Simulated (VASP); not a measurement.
# Bi₂Se₃: electron bands

Paraguanajuatite (Bi₂Se₃) (space group R3̄m, No. 166), with a = 4.129 Å and c = 28.557 Å. These bands were computed with PBEsol in VASP (6 × 6 × 6 k-points). Zero is the top of the valence band.

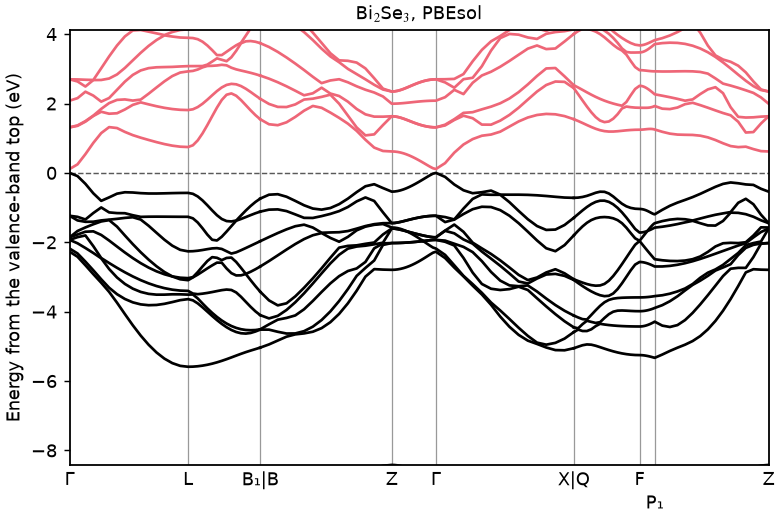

Both band edges lie at Γ on this path. The smallest gap on the path, 0.11 eV, is a vertical one to within 0.01 eV. The top valence bands (9 of them) reach down to −5.6 eV. The run leaves out spin–orbit coupling, which for Bi splits and shifts bands noticeably.

| point | highest filled (eV) | lowest empty (eV) | difference (eV) |
| --- | --- | --- | --- |
| Γ | 0.00 | 0.11 | 0.11 |
| L | −0.58 | 0.75 | 1.32 |
| B₁ | −0.74 | 1.55 | 2.29 |
| B | −0.74 | 1.55 | 2.29 |
| Z | −0.54 | 0.62 | 1.16 |
| X | −0.72 | 1.55 | 2.27 |
| Q | −0.72 | 1.55 | 2.27 |
| F | −1.04 | 1.25 | 2.29 |
| P₁ | −1.19 | 1.25 | 2.45 |

Run time: 4.2 min on 4 MPI ranks of Intel Xeon 6975P-C (Granite Rapids), shared host (VASP, SCF and bands, PBEsol, Bi2Se3, 5 atoms, k-mesh 6×6×6, cutoff 400 eV).
